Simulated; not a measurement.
# Mg_i (4-fold void) in MgF2 (P4_2/mnm), charge +1, part 2 of 2

Aim: the structure, spin and electronic states of Mg_i (4-fold void) in MgF2 (P4_2/mnm) with charge +1. The model is a cell of 72 host atoms with 1 Mg put in.

Plane-wave PAW DFT, PBEsol; relaxation and single points of a defect supercell at fixed charge in a uniform background.

So far: The starting structure; Relaxation, PBEsol.

### Step 3. Levels and charges at this geometry

Level of this step: plane-wave PAW DFT, PBEsol; single point of a charged defect supercell on the structure relaxed with PBEsol; PAW set soft_1.

Defect states can disperse in a cell of this size, so the energy is taken again at a 2×2×2 shifted mesh, on the relaxed structure. This run also reports how far each state near the gap is spread, and the spin density at the nuclei.

The sampling is now a 2×2×2 shifted mesh.

Contents of qp1_M1.point/input.yaml:

```yaml
crystal:
  checkpoint: "../qp1_M1.relax.run"
  host: checkpoint
total_charge: 1
basis:
  ecutwfc: 420
  xc_grid: 2
hamiltonian:
  xc: pbesol
  pseudopotentials: { kind: paw, paw: { folder: soft_1 }, xc_functional: pbe }
kpoints:
  mp_grid: { grid: [2, 2, 2], shift: [0.5, 0.5, 0.5] }
magnetization:
  spin_polarized: true
  initial_magnetization: 1
  spin_locking: { lock_magnetization: hard }
scf:
  occupations: { method: fermi_dirac, width: 0.01 }
  max_iter: 60
output:
  forces: true
  eigenvalues: true
  charged_corrections:
    epsilon: [2.03, 2.03, 2.06]
    static_epsilon: [5.73, 5.73, 4.84]
    defect_position: [0.0, 0.25, 0.25]
  eigenstates: { localisation: true }
  populations: true
  efg: {}
checkpoint:
  read: "../qp1_M1.relax.run"
  write: "../qp1_M1.point.run"
  compress: false
  write_wavefunctions: false
  write_every: 100000
```

Run with:

```bash
dft run input.yaml --threads 8 --pin off --max-ram 15073MiB --backend cpu --events-out ev --progress --plain --runs-dir out
```

Numbers of over 12 decimals in the logs are rounded to 6 here.

The log of the run:

```text
[...]
crystal.checkpoint: the structure is that of <dir>, a `relax` run, at its step 8: its result, under pbesol at a charge of 1 e; 73 atoms read, 0 with a starting moment; crystal.structure_sha256 for this input is
[...]
Crystal: 73 atoms, lattice volume = 791.292 Å³
Basis set: ecut = 420 eV, 15483 PW (Γ), exchange–correlation on 128×128×128 points (8 copies of the dense FFT grid, shifted against one another)
Bands: 366, of which v1, the nominal top of the filled ones, is band 293 counted from 1 (292 counted from 0)
Symmetry: 1 space group operations
[...]
k-points: 4 of 8 (time reversal used)
[...]
Stability of the state it starts from, as read at its close in the collinear treatment: not read negative (Ritz values of 1 − χ₀K, real part plus size of imaginary part, from 0.99 to 1.2, by its mixing steps under no symmetry); [...]
Starting moments: Σ|m| = 1 μB on 73 of 73 sites; this step starts from the density that it was given
[...]
iter 1 solved again at ethr=7.39e-8 eV; its pass at ethr=3.10e-3 eV (dr2=4.32e-4 eV) is discarded
[...]
SCF iter   5: F=-86347.084516 eV  HF=-86347.084516 eV  |F-HF|=4.28e-9  |Δ(HF+E_count)|=   5.39e-8  Δρ=1.12e-6 (↑1.12e-6 ↓1.09e-6)  dr2=4.65e-8  dr2_m=5.66e-10  M=1.000 μB ∫|m|=1.019 μB  ethr=1.71e-11  ⟨swp⟩=6.0  Hψ=9759  notcnv=0
SCF 1 converged in 5 iterations: F = -86347.084516 eV  dr2 = 4.65e-8
[...]
SCF converged after 5 iterations
Magnetization: 1.0000 μB (293.0000 up, 292.0000 down)
Absolute magnetization: 1.0195 μB (∫|ρ↑−ρ↓|, with the PAW one-centre terms)
[...]
Per-site moments (μB) at R_I (Å): [(0.00497444, 0.794882), (0.00422469, 0.819100), (0.00216866, 0.796775), [... 70 left out ...]
Free energy (F): -86347.084516 eV
[...]
Internal energy: -86347.084516 eV  (E = F + TS)
E sigma→0 (E₀):  -86347.084516 eV
Fermi energy:    9.652082 (↑ 10.203284, ↓ 6.059584) eV
[...]
--- Forces (eV/Å), atoms counted from 1 ---
  atom   1  Mg     0.00531556    -0.00064156     0.00020796
  atom   2  Mg    -0.00178426     0.00021332     0.00238947
  [... 3 atoms left out ...]
  atom   6  F      0.00255988     0.00415119    -0.00587027
  [... 1 atom left out ...]
  atom   8  Mg    -0.00155422     0.00031813     0.00319213
  [... 2 atoms left out ...]
  atom  11  F     -0.00071095    -0.00011600     0.00007199
  atom  12  F     -0.00133411    -0.00086582    -0.00478423
  [... 24 atoms left out ...]
  atom  37  Mg    -0.00304891    -0.00068291     0.00006496
  [... 2 atoms left out ...]
  atom  40  F     -0.00152958    -0.00346723    -0.00489558
  [... 4 atoms left out ...]
  atom  45  F      0.00072881     0.00030784    -0.00045186
  atom  46  F      0.00102721     0.00080162    -0.00430732
  [... 26 atoms left out ...]
  atom  73  Mg    -0.00003632    -0.00091773     0.00563235
  max |Σ_I F_I| component: 2.59e-6 eV/Å
--- PAW observables at the nuclei: V_zz in 10²¹ V/m², potentials from the cell's mean, atoms counted from 1 ---
  atom   1  Mg V_zz =    -0.874652   η = 0.8349   by run symmetry: allowed
            electrostatic potential = -1100.159669 V   contact ρ = 7791.081460 e/Å³   contact ρ_s (e/Å³): all electrons +0.571423, valence +0.570217
  [... 8 lines on atoms farther from the defect left out ...]
  atom   6  F  V_zz =    -4.888610   η = 0.1314   by run symmetry: allowed
[...]
atom   8  Mg V_zz =    +1.449260   η = 0.7314   by run symmetry: allowed
[...]
atom  11  F  V_zz =    +2.096030   η = 0.5866   by run symmetry: allowed
[...]
atom  12  F  V_zz =    -4.873294   η = 0.1353   by run symmetry: allowed
[...]
atom  37  Mg V_zz =    -0.873908   η = 0.8351   by run symmetry: allowed
[...]
atom  40  F  V_zz =    -4.886688   η = 0.1320   by run symmetry: allowed
[...]
atom  45  F  V_zz =    +2.095635   η = 0.5871   by run symmetry: allowed
[...]
atom  46  F  V_zz =    -4.875646   η = 0.1351   by run symmetry: allowed
[...]
atom  73  Mg V_zz =    -1.534847   η = 0.2511   by run symmetry: allowed
[...]
F Makov-Payne    = n/a  (the rows are of the electrons' constant alone; dft place-levels tells what screens the charge)
[...]
--- Band table (eV; the first three rows and the last of 8) ---
[...]
[... further k-points left out ...]
--- Löwdin populations: 73 sites ---
  site symbol       q [e]    m [muB]
     0     Mg      8.3840     0.0420
     1     Mg      8.3723     0.0338
  [... 3 atoms left out ...]
     5      F      7.7612     0.0085
  [... 1 atom left out ...]
     7     Mg      8.4002     0.0574
  [... 2 atoms left out ...]
    10      F      7.7589     0.0095
    11      F      7.7612     0.0085
  [... 24 atoms left out ...]
    36     Mg      8.3839     0.0419
  [... 2 atoms left out ...]
    39      F      7.7612     0.0085
  [... 4 atoms left out ...]
    44      F      7.7589     0.0095
    45      F      7.7612     0.0085
  [... 26 atoms left out ...]
    72     Mg      8.4443     0.0801
  spilling = 0.004337 (of n_electrons = 585.000000)
```

Elapsed: 1.8 min, on 8 threads of Arm Neoverse V1, shared host; peak memory 9.1 GiB.

Under PBEsol at a 2×2×2 shifted mesh the largest force component on this structure is 0.01 eV/Å.

States next to the filling edge at the first k-point, on the run's own zero (eigenstates.tsv). The participation number counts the atoms that a state is spread over, of 73; bands count from 0.

| spin | band | energy (eV) | occupation | participation | largest share on | share |
| --- | --- | --- | --- | --- | --- | --- |
| down | 286 | 2.133 | 1.00 | 14.2 | F54 | 0.17 |
| down | 287 | 2.149 | 1.00 | 18.8 | F16 | 0.12 |
| down | 288 | 2.183 | 1.00 | 19.9 | F27 | 0.09 |
| down | 289 | 2.230 | 1.00 | 14.7 | F34 | 0.14 |
| down | 290 | 2.258 | 1.00 | 20.7 | F16 | 0.11 |
| down | 291 | 2.423 | 1.00 | 23.7 | F72 | 0.09 |
| down | 292 | 9.695 | 0.00 | 60.5 | F6 | 0.03 |
| down | 293 | 10.872 | 0.00 | 54.4 | F40 | 0.04 |
| down | 294 | 11.039 | 0.00 | 53.7 | F58 | 0.04 |
| down | 295 | 11.101 | 0.00 | 56.7 | F5 | 0.03 |
| down | 296 | 11.971 | 0.00 | 55.3 | F40 | 0.04 |
| up | 287 | 2.143 | 1.00 | 18.6 | F16 | 0.12 |
| up | 288 | 2.176 | 1.00 | 19.9 | F27 | 0.09 |
| up | 289 | 2.224 | 1.00 | 14.7 | F34 | 0.14 |
| up | 290 | 2.253 | 1.00 | 20.7 | F54 | 0.11 |
| up | 291 | 2.417 | 1.00 | 23.5 | F72 | 0.09 |
| up | 292 | 9.609 | 1.00 | 58.8 | F6 | 0.03 |
| up | 293 | 10.791 | 0.00 | 54.0 | F40 | 0.04 |
| up | 294 | 10.968 | 0.00 | 53.2 | F58 | 0.04 |
| up | 295 | 11.033 | 0.00 | 56.3 | F5 | 0.03 |
| up | 296 | 11.900 | 0.00 | 55.0 | F40 | 0.04 |
| up | 297 | 12.003 | 0.00 | 54.1 | F22 | 0.04 |

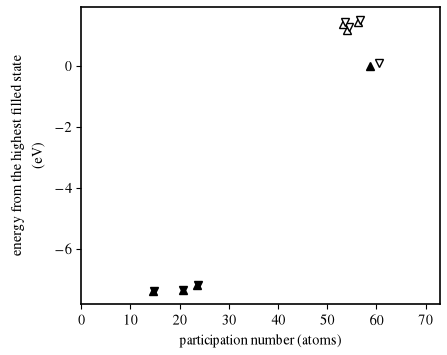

States next to the filling edge at the first k-point: energy against spread. Filled marks are occupied, open marks empty; triangles up and down are the spins.

Under PBEsol at the first k-point of a 2×2×2 shifted mesh, the highest filled state is spin up, spread over 59 of 73 atoms, and the lowest empty one, 0.09 eV above it, is spin down, spread over 61 of 73 atoms.

Löwdin populations of the atoms near the centre, and their excess over far atoms of the same element, which can also hold differences between inequivalent host sites (the log counts sites from 0):

| atom | distance from the centre (Å) | electrons | excess |
| --- | --- | --- | --- |
| Mg73 | 0.75 | 8.444 | 0.086 |
| F40 | 1.61 | 7.761 | -0.015 |
| F6 | 1.61 | 7.761 | -0.015 |
| F11 | 2.04 | 7.759 | -0.017 |
| F45 | 2.04 | 7.759 | -0.017 |
| F46 | 2.57 | 7.761 | -0.015 |
| F12 | 2.58 | 7.761 | -0.015 |
| Mg37 | 2.64 | 8.384 | 0.026 |

The atoms' spheres hold 0.22 of the 1 μB, none over 0.01 μB.

Isotropic hyperfine couplings from the contact spin densities (Fermi contact term with core polarisation, no dipolar part), the largest:

| atom | isotope | distance from the centre (Å) | contact spin density (e/Å³) | A (MHz) |
| --- | --- | --- | --- | --- |
| F6 | 19F | 1.61 | 1.13 | 703.6 |
| F46 | 19F | 2.57 | 1.13 | 702.3 |
| F40 | 19F | 1.61 | 1.13 | 702.1 |
| F12 | 19F | 2.58 | 1.12 | 701.0 |
| F45 | 19F | 2.04 | 1.05 | 657.1 |
| F11 | 19F | 2.04 | 1.05 | 657.0 |
| F29 | 19F | 4.15 | 0.586 | 365.3 |
| F63 | 19F | 4.15 | 0.586 | 365.2 |
| F9 | 19F | 3.44 | 0.559 | 348.7 |
| F47 | 19F | 3.43 | 0.559 | 348.7 |

From the caveats of place-levels on the PBEsol run of this state at a 2×2×2 shifted mesh, each cut to its opening words:

- charge +1 (1 μB): it parts from the run at its places by a charge that spreads by about 3.1 Å along one vector (1.6 Å or more is wide), by its potential at epsilon [2.03, 2.03, [...]
- charge +1 (1 μB): its displacements don't fall off away from the defect: farther atoms stand 0.057 Å off the host's places
- charge +1 (1 μB): flagged: stability check not made

### Step 4. Summary of results

- charge: +1
- total moment: 1.00 μB, locked in the input
- energy gained in the first finished relaxation of this state as set up: 4.14 eV, from the start as set up
- largest displacement from the places given at the start: 0.76 Å
- neighbours of Mg73: F 1.89, F 1.89, F 2.01, F 2.01, F 2.01, F 2.01 Å
- highest filled state at the first k-point: spin up, spread over 59 of 73 atoms
- lowest empty state at the first k-point: 0.09 eV above it, spin down, spread over 61 of 73 atoms

**Reading.** At charge +1 the cell relaxes by 4.14 eV from its start (a figure that depends in part on that start) in its first finished relaxation; after the last one (PBEsol) atoms stand up to 0.76 Å from the places given at the start; at the first k-point the highest filled state is spread over 59 of 73 atoms and the lowest empty one lies 0.09 eV above it. place-levels (PBEsol) holds charge +1 at 1 μB, and puts (+2/+1) at 6.16 eV and (+1/0) at 6.33 eV above the valence top, with a gap of 6.89 eV. The energy fell by 4.144 eV from the randomly displaced start; against the sites as typed, Mg73 ends farthest off, by 0.76 Å, once the mean shift is taken out. Mg73 ends 0.75 Å from where it was put, so the defect's name tells the start alone. Against a neutral run at the same places, place-levels reads the difference in charge as wide (3.11 Å where it is widest against the cell, wide from 1.61 Å); the carrier so read can be that of either run. Under PBEsol the spin or a carrier reads as spread out; as far as it is, those hyperfine couplings shrink as the cell grows and aren't those of a centre alone. What this leaves open: PBEsol makes the gap too small and tends to spread out bound carriers.

[Logs are printed without paths, hosts, clocks, repeated set-up lines and the standing remarks that a program may print on its own settings, such as how far it seeks lower states.]

[Hosts, paths, dates, database ids (printed as entryN), source tags and the programs' standing remarks are cut or masked in the printed files.]

[A defect's name tells the site on which it was built; relaxed atoms can leave that site.]

[For some hosts the program warned that the k-mesh of the response run may be too coarse for force constants and the static dielectric constant; such warnings are not shown here.]
